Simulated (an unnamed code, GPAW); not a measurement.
# Accuracy in the optics of HfS2 (model structure)

How far do the settings move the optical read-outs of HfS2 (model structure)? The cell was made here by substitution or stacking, whether or not such a phase is known. The cell is first relaxed with the unnamed code.

Calculated with GPAW 26.7.0; DFT, RPBE, plane-wave PAW (GPAW data sets), scalar-relativistic, RPA, optical limit.

## 1. Set-up

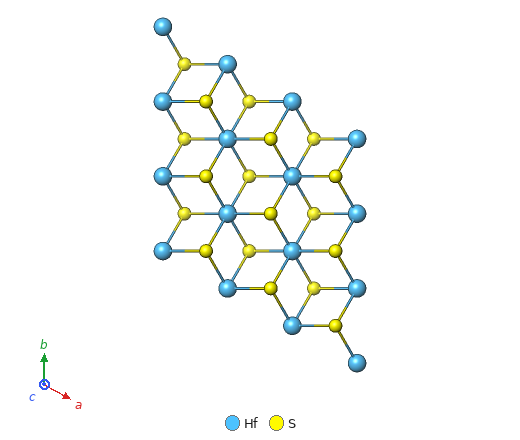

The cell as given, from above (hafnium blue, sulfur yellow). 3×3×1 cells are drawn. Some periodic images of atoms are drawn too.

The cell holds 3 atoms: 1 Hf and 2 S. Its edges and angles: a = 3.551 Å, b = 3.551 Å, c = 29.611 Å, α = 90.0°, β = 90.0°, γ = 120.0°. All Ti replaced by Hf in a single layer of TiS2. Vacuum lies along c. The height across the vacuum is the one that the program set for its solve, not the one typed.

## 2. Relaxation

The structure was built or cut out here, so it is relaxed before any spectrum is computed.

This step: DFT, RPBE, plane-wave PAW, default files, scalar-relativistic, relaxation (unnamed code).

File input.yaml:

```yaml
crystal:
  lattice:
    - [3.55073497, 0.0, 0.0]
    - [-1.77536749, 3.07502668, 0.0]
    - [0.0, 0.0, 18.80316428]
  atoms:
    - { symbol: Hf, position: [0.0, 0.0, 0.50009571] }
    - { symbol: S, position: [0.66666667, 0.33333333, 0.57725939] }
    - { symbol: S, position: [0.33333333, 0.66666667, 0.42274061] }
  periodic: [true, true, false]
kpoints:
  mp_grid: { grid: [7, 7, 1] }
scf:
  occupations: { method: fermi_dirac, width: 0.05 }
hamiltonian:
  xc: rpbe
output:
  forces: true
  stress: true
relax:
  f_tol: 0.02
  max_steps: 50
  cell: {}
```

Launch:

```console
$ dft run input.yaml --threads 1 --pin off --max-ram 4096MiB --backend cpu --events-out ev --progress --plain --runs-dir out
```

Numbers of over 12 decimals in the logs are rounded to 6 here.

What it wrote:

```text
[...]
F+E_penalty+E_count = -17549.65404619 eV   max|allowed force component| = 1.214e-2 eV/Å   (the final SCF, on the basis selected at the relaxed cell)
  cell:  # Å, volume = 349.2486 Å³
    - [3.690424, 3.0003190160713003e-9, 0]
    - [-1.845212, 3.196001, 0]
    - [0, 0, 29.610884]
  atoms:
    - { symbol: Hf, position: [0, 0, 0.317524] }
    - { symbol: S, position: [0.666667, 0.333333, 0.366330] }
    - { symbol: S, position: [0.333333, 0.666667, 0.268719] }
[key lines of the parts left out:]
SCF converged after 9 iterations
Free energy (F): -17549.654046 eV
Fermi energy:    -5.702775 eV
P = ½ c Tr σ = 0.0037 N/m
```

It took 28 s on 1 thread of Arm Neoverse V1, shared host; peak memory 0.44 GiB.

With the open boundary the program solves in a cell lengthened to 29.6 Å along the normal; volumes below are of that cell.

Relaxation path:

```tsv
step	energy less that of the first step (eV)	largest force component (eV/Å)	volume (Å³)
1	0.0000	0.7263	323.31
2	-0.1309	0.3171	347.15
3	-0.1351	0.1579	353.49
4	-0.1401	0.0126	349.25
5*	-0.1410	0.0121	349.25
```

Relaxation steps marked * repeat the geometry before them on a plane-wave basis chosen anew for their cell, so energy and pressure can jump there.

Forces are held to the 6 operations that the run works with; a distortion that breaks them can't arise in this run.

```tsv
cell as run	before	after	change
a (Å)	3.551	3.690	+3.9 %
b (Å)	3.551	3.690	+3.9 %
```

The relaxed structure:

```xyz
3
Lattice="3.6904 0.0000 0.0000 -1.8452 3.1960 0.0000 0.0000 0.0000 29.6109" Properties=species:S:1:pos:R:3
Hf    0.0000    0.0000    9.4022
S     1.8452    1.0653   10.8474
S     0.0000    2.1307    7.9570
```

The relaxation ends with a largest force component of 0.012 eV/Å.

## 3. Ground state

First the ground state: is it a metal or has it a gap?

This step: DFT, RPBE, plane-wave PAW (GPAW data sets), scalar-relativistic, ground state (GPAW 26.7.0).

The cell differs from the one that the last finished run ended in (c 29.611 → 18.803 Å).

File gs.py:

```python
from ase import Atoms
from ase.dft.bandgap import bandgap
from gpaw import GPAW, PW, FermiDirac

atoms = Atoms(['Hf', 'S', 'S'],
              cell=[[3.69042440, 0.00000000, 0.00000000],
                    [-1.84521220, 3.19600128, 0.00000000],
                    [0.00000000, 0.00000000, 18.80316428]],
              scaled_positions=[[0.00000000, 1.00000000, 0.49999979],
                                [0.66666667, 0.33333333, 0.57685821],
                                [0.33333333, 0.66666667, 0.42314179]],
              pbc=[True, True, False])
atoms.calc = GPAW(mode=PW(400), xc='RPBE', kpts={'size': (7, 7, 1), 'gamma': True},
                  occupations=FermiDirac(0.05), maxiter=150, txt='gs.txt')
print('energy (eV)', atoms.get_potential_energy())
print('Fermi level (eV)', atoms.calc.get_fermi_level())
print('valence electrons', atoms.calc.get_number_of_electrons())
print('gap (eV)', bandgap(atoms.calc, output=None)[0])
print('direct gap (eV)', bandgap(atoms.calc, direct=True, output=None)[0])
atoms.calc.write('gs.gpw')
```

Launch:

```console
$ OMP_NUM_THREADS=1 python gs.py
```

What it wrote:

```text
__  _  _
 | _ |_)|_||  |
 |__||  | ||/\| - 26.7.0

Versions:
  Python: 3.12.14
  ASE:    3.29.0
  Numpy:  2.5.5
  Scipy:  1.18.1
  Libxc:  7.0.0

Input parameters:
  mode=PW(ecut=400.0),
  kpts=MonkhorstPack(size=(7, 7, 1), gamma=True),
  maxiter=150,
  occupations=Occupations(name='fermi-dirac', width=0.05, fixmagmom=False),
  xc=XC(name='RPBE')

Diagonalizing LCAO Hamiltonian
Converting LCAO to pw mode

[...]
|         17 |         2.779 |     0.000 |
|         18 |         3.179 |     0.000 |

Gap: 1.492 eV
Transition (v -> c):
  (s=0, k=0, n=11, [0.00, 0.00, 0.00]) -> (s=0, k=5, n=12, [0.43, 0.00, 0.00])
Direct/indirect transitions are different
Direct gap: 2.151 eV
Transition at: (s=0, k=0, n=11, [0.00, 0.00, 0.00])
vacuum-level: 3.528  # V

--- standard output ---
energy (eV) -19.492811
Fermi level (eV) -2.186492
valence electrons 24.0
gap (eV) 1.492388
direct gap (eV) 2.151275
[key lines of the parts left out:]
Converged in 14 steps
Free energy:     -19.492811
dipole moment: (-6.698174, -11.601581, -0.000077)  # |e|*Ang
```

This step gave:

| Property | Result |
| --- | --- |
| energy | -19.49 eV |
| Fermi energy | -2.186 eV |
| gap on the k-mesh | 1.492 eV |
| direct gap on the mesh | 2.151 eV |
| electrons | 24 |

There is a gap, 1.49 eV on this mesh (points off the mesh can give less), so no carriers' term is needed.

## 4. Bands for the response

The response needs many more empty bands than the density does.

This step: DFT, RPBE, plane-wave PAW (GPAW data sets), scalar-relativistic, bands at fixed density (GPAW 26.7.0).

File nscf.py:

```python
from ase.dft.bandgap import bandgap
from gpaw import GPAW, FermiDirac

calc = GPAW('gs.gpw').fixed_density(kpts={'size': (18, 18, 1), 'gamma': True}, nbands=55, convergence={'bands': 49},
                                    occupations=FermiDirac(0.001), txt='nscf.txt')
print('gap (eV)', bandgap(calc, output=None)[0])
print('direct gap (eV)', bandgap(calc, direct=True, output=None)[0])
print('top band over the Fermi level (eV)', min(calc.get_eigenvalues(kpt=k)[48] for k in range(len(calc.get_ibz_k_points()))) - calc.get_fermi_level())
calc.write('full.gpw', mode='all')
```

Launch:

```console
$ OMP_NUM_THREADS=1 python nscf.py
```

What it wrote:

```text
Diagonalizing LCAO Hamiltonian
Converting LCAO to pw mode
convergence criteria:
- Maximum integral of absolute [eigenst]ate change: 4e-08 eV^2 / valence electron
maximum number of iterations: 150

SCF iterations
|iter     |      energy | eigst |  dens |
|iter:   1||             | +3.41 |       |
|iter:   2||             | +2.10 |       |
|iter:   3||             | +1.18 |       |
[...]
|iter:  13||             | -6.51 |       |
|iter:  14||             | -7.02 |       |
|iter:  15||             | -7.41c|       |
SCF steps: 15
  __  _  _
 | _ |_)|_||  |
 |__||  | ||/\| - 26.7.0

Versions:
  Python: 3.12.14
  ASE:    3.29.0
  Numpy:  2.5.5
  Scipy:  1.18.1
  Libxc:  7.0.0

Input parameters:
  mode=PW(ecut=400.0),
  convergence={'bands': 49},
  gpts=array([18, 18, 90]),
  kpts=MonkhorstPack(size=(18, 18, 1), gamma=True),
  maxiter=150,
  nbands=55,
  occupations=Occupations(name='fermi-dirac', width=0.001, fixmagmom=False),
  parallel={},
  xc=XC(name='RPBE')

--- standard output ---
gap (eV) 1.462266
direct gap (eV) 2.151275
top band over the Fermi level (eV) 17.488349
```

Numbers from this step:

| Property | Result |
| --- | --- |
| gap on the k-mesh | 1.462 eV |

## 5. Dielectric function, RPA

Transitions between filled and empty bands, summed over the zone, give the optical response, so mesh, band count and broadening shape it.

The induced potential is part of this response.

This step: DFT, RPBE, plane-wave PAW (GPAW data sets), scalar-relativistic, RPA, optical limit (GPAW 26.7.0).

File df.py:

```python
from gpaw.response.df import DielectricFunction

df = DielectricFunction('full.gpw', frequencies={'type': 'nonlinear', 'domega0': 0.03, 'omega2': 8},
                        ecut=30,
                        eta=0.2,
                        nbands=49,
                        truncation='2D',
                        txt='df.txt')
for direction in ['x', 'z']:
    df.get_polarizability(xc='RPA', direction=direction, filename=f'df_{direction}.csv')
```

Launch:

```console
$ OMP_NUM_THREADS=1 python df.py
```

What it wrote:

```text
Using integrator: PointIntegrator
NonLinearFrequencyDescriptor(from 0.000 to 83.625 eV, 524 points)
Nonperiodic BCs:  [False False  True]
Using integrator: PointIntegrator
NonLinearFrequencyDescriptor(from 0.000 to 83.625 eV, 524 points)
Nonperiodic BCs:  [False False  True]

Calculating chi0 body with:
    Ground state adapter containing:
    Number of spins: 1
    Number of kpoints: 324
    Number of irreducible kpoints: 37
    Number of completely occupied states: 12
    Number of partially occupied states: 12

    Linear response parametrization:
    q_c: [0.0, 0.0, 0.0]
[...]
Calculating chi0 optical extensions with:
    Ground state adapter containing:
    Number of spins: 1
    Number of kpoints: 324
    Number of irreducible kpoints: 37
    Number of completely occupied states: 12
    Number of partially occupied states: 12

    Linear response parametrization:
    Number of frequency points: 524
    Planewave cutoff: 30.0
    Number of bands: 49
    Number of planewaves: 83
    Broadening (eta): 0.2
Integrating chi0 head and wings.

Symmetries of q_c:
    Direct symmetries (Uq -> q): 6
    Indirect symmetries (TUq -> q): 6
In total 12 allowed symmetries.

37 groups of equivalent kpoints. 88.580247% reduction.

Integral kind: spectral function wings
```

Numbers from this step:

```
static polarisability along x : 3.361 Å
strongest absorbance peak     : 6.146 eV
peak absorbance               : 12.88 %
```

The absorbance of the free sheet, E ∥ x has structure finer than the step of the table below, so its rows give means over 1 eV, whole bins alone (the curve runs from 0 to 17.4 eV). Peaks (eV: height): 2.8: 9.78, 6.1: 12.9, 13.3: 5.72.

Values under the direct gap are tails of Lorentzian lines. Table of absorbance of the free sheet, E ∥ x by photon energy; means over each step:

```tsv
photon energy (eV)	absorbance of the free sheet, E ∥ x (%)
1	0.107
2	2.15
3	7.28
4	3.85
5	7.25
6	11.8
7	11.3
8	8.83
9	8.53
10	7.54
11	4.80
12	4.48
13	5.21
14	5.57
15	5.29
16	4.64
```

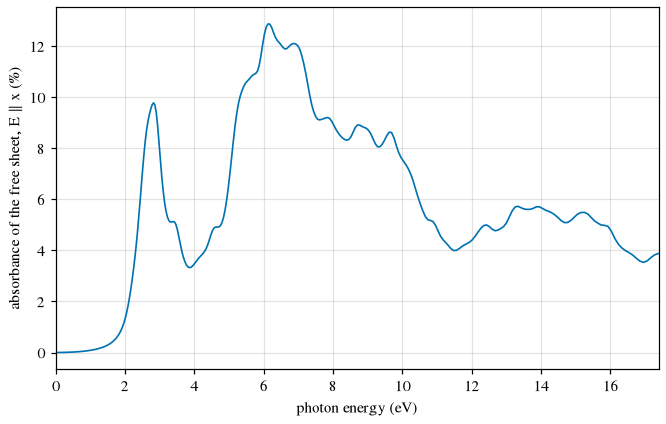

Absorbance of the free sheet, E ∥ x against photon energy.

## 6. Scissors of 0.5 eV

A scissors shift moves all empty bands up rigidly, as a cheap stand-in for the quasiparticle correction.

df.py: that of step 5 with these lines changed.

```diff
@@ -7,4 +7,5 @@
                         truncation='2D',
+                        eshift=0.5,
                         txt='df.txt')
-for direction in ['x', 'z']:
+for direction in ['x']:
     df.get_polarizability(xc='RPA', direction=direction, filename=f'df_{direction}.csv')
```

Launch:

```console
$ OMP_NUM_THREADS=1 python df.py
```

What it wrote:

```text
Using integrator: PointIntegrator
NonLinearFrequencyDescriptor(from 0.000 to 83.625 eV, 524 points)
Nonperiodic BCs:  [False False  True]
Using integrator: PointIntegrator
NonLinearFrequencyDescriptor(from 0.000 to 83.625 eV, 524 points)
Nonperiodic BCs:  [False False  True]

Calculating chi0 body with:
    Ground state adapter containing:
    Number of spins: 1
    Number of kpoints: 324
    Number of irreducible kpoints: 37
    Number of completely occupied states: 12
    Number of partially occupied states: 12

    Linear response parametrization:
    q_c: [0.0, 0.0, 0.0]
[...]
Calculating chi0 optical extensions with:
    Ground state adapter containing:
    Number of spins: 1
    Number of kpoints: 324
    Number of irreducible kpoints: 37
    Number of completely occupied states: 12
    Number of partially occupied states: 12

    Linear response parametrization:
    Number of frequency points: 524
    Planewave cutoff: 30.0
    Number of bands: 49
    Number of planewaves: 83
    Broadening (eta): 0.2
Integrating chi0 head and wings.

Symmetries of q_c:
    Direct symmetries (Uq -> q): 6
    Indirect symmetries (TUq -> q): 6
In total 12 allowed symmetries.

37 groups of equivalent kpoints. 88.580247% reduction.

Integral kind: spectral function wings
```

This step gave:

| Quantity | Value |
| --- | --- |
| static polarisability along x | 3.007 Å |
| strongest absorbance peak | 6.646 eV |
| peak absorbance | 13.81 % |

The absorbance of the free sheet has structure finer than the step of the table below, so its rows give means over 1 eV, whole bins alone (the curve runs from 0 to 17.4 eV). Peaks (eV: height): base run 2.8: 9.78, 6.1: 12.9, 13.3: 5.72; scissors of 0.5 eV 3.3: 11.3, 6.7: 13.8, 13.8: 5.95.

The runs together. Table of absorbance of the free sheet by photon energy; means over each step:

```tsv
photon energy (eV)	base run (%)	scissors of 0.5 eV (%)
1	0.107	0.0585
2	2.15	0.548
3	7.28	7.41
4	3.85	5.38
5	7.25	5.12
6	11.8	11.0
7	11.3	13.1
8	8.83	10.5
9	8.53	9.12
10	7.54	8.68
11	4.80	6.35
12	4.48	4.45
13	5.21	5.04
14	5.57	5.83
15	5.29	5.55
16	4.64	5.41
```

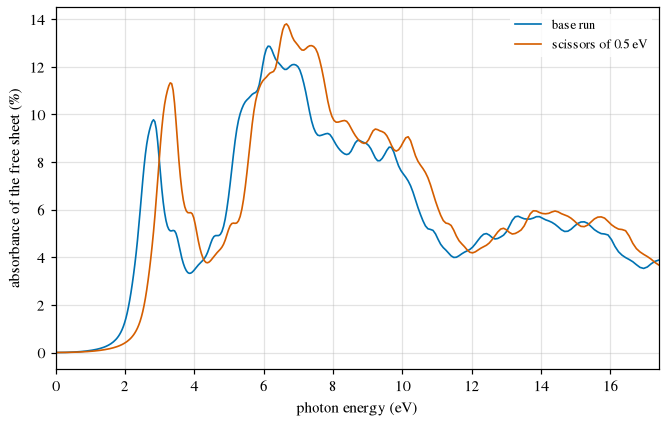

Absorbance of the free sheet against photon energy.

The static polarisability goes from 3.36 to 3.01 Å and the strongest peak goes from 6.15 to 6.65 eV.

## 7. Fewer bands

Transitions reach only as high as the empty bands summed, and the bands left out also lower the static response.

df.py: that of step 6 with these lines changed.

```diff
@@ -5,5 +5,4 @@
                         eta=0.2,
-                        nbands=49,
+                        nbands=24,
                         truncation='2D',
-                        eshift=0.5,
                         txt='df.txt')
```

Launch:

```console
$ OMP_NUM_THREADS=1 python df.py
```

What it wrote:

```text
Using integrator: PointIntegrator
NonLinearFrequencyDescriptor(from 0.000 to 72.933 eV, 510 points)
Nonperiodic BCs:  [False False  True]
Using integrator: PointIntegrator
NonLinearFrequencyDescriptor(from 0.000 to 72.933 eV, 510 points)
Nonperiodic BCs:  [False False  True]

Calculating chi0 body with:
    Ground state adapter containing:
    Number of spins: 1
    Number of kpoints: 324
    Number of irreducible kpoints: 37
    Number of completely occupied states: 12
    Number of partially occupied states: 12

    Linear response parametrization:
    q_c: [0.0, 0.0, 0.0]
[...]
Calculating chi0 optical extensions with:
    Ground state adapter containing:
    Number of spins: 1
    Number of kpoints: 324
    Number of irreducible kpoints: 37
    Number of completely occupied states: 12
    Number of partially occupied states: 12

    Linear response parametrization:
    Number of frequency points: 510
    Planewave cutoff: 30.0
    Number of bands: 24
    Number of planewaves: 83
    Broadening (eta): 0.2
Integrating chi0 head and wings.

Symmetries of q_c:
    Direct symmetries (Uq -> q): 6
    Indirect symmetries (TUq -> q): 6
In total 12 allowed symmetries.

37 groups of equivalent kpoints. 88.580247% reduction.

Integral kind: spectral function wings
```

Read-outs, printed or worked out from the files:

```
static polarisability along x : 3.301 Å
```

(Continued in part 2 of 2.)

[Machine, clock and banner lines and Python warnings are left out of the logs.]

[Logs are printed without paths, hosts, clocks, repeated set-up lines and the standing remarks that a program may print on its own settings, such as how far it seeks lower states.]

[Hosts, paths, dates, database ids (printed as entryN), source tags and the programs' standing remarks are cut or masked in the printed files.]
